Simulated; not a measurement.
# Infrared lines of RbCaH₃

RbCaH₃ in the cubic space group Pm3̄m, a = 4.397 Å. The modes were computed with LDA by linear response, at the computed lattice constants. Each line is drawn with a width of 8 cm⁻¹, chosen for the plot; the lines are those of transverse modes, and the longitudinal ones of polar modes lie higher.

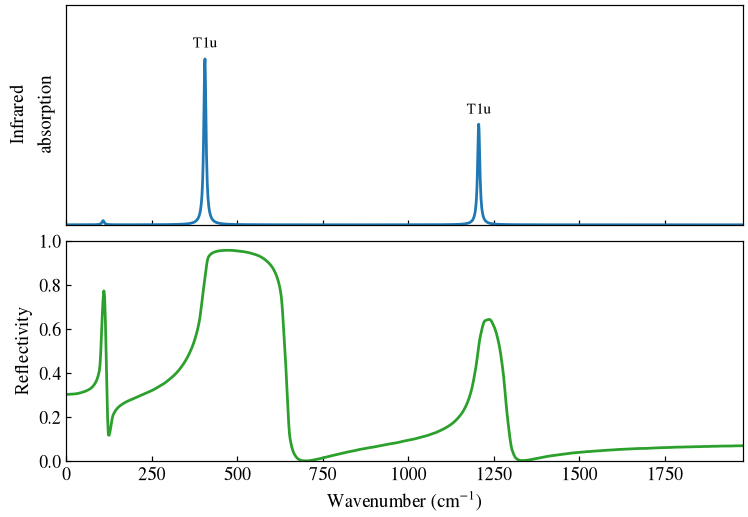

Of the 15 modes at the zone centre three are acoustic. The other 12 lie at four frequencies. The strongest infrared line is the T1u one at 405.9 cm⁻¹. The crystal has a centre of inversion, so no mode shows in both spectra. The mode at 350 cm⁻¹ has next to no strength in either spectrum. The vibrations raise the dielectric constant from 3.46 (electrons alone) to 11.88. More than 80 % of the light is reflected from about 405 to 620 cm⁻¹: the reststrahlen band. The reflectivity treats each mode as an oscillator whose damping is assumed to be 2 % of its frequency.

| frequency (cm⁻¹) | modes | symmetry | infrared (strongest = 100) |
| --- | --- | --- | --- |
| 108.3 | 3 | T1u | 2.5 |
| 349.5 | 3 | T2u | 0 |
| 405.9 | 3 | T1u | 100 |
| 1206.5 | 3 | T1u | 60 |

The run (DFPT phonons and Raman tensors, LDA, RbCaH3, 5 atoms, k-mesh 6×6×6, cutoff 843.6 eV) took 2.3 min on 4 threads of Intel Xeon Platinum 8175M at 2.50GHz (Skylake/Cascade Lake), shared host.
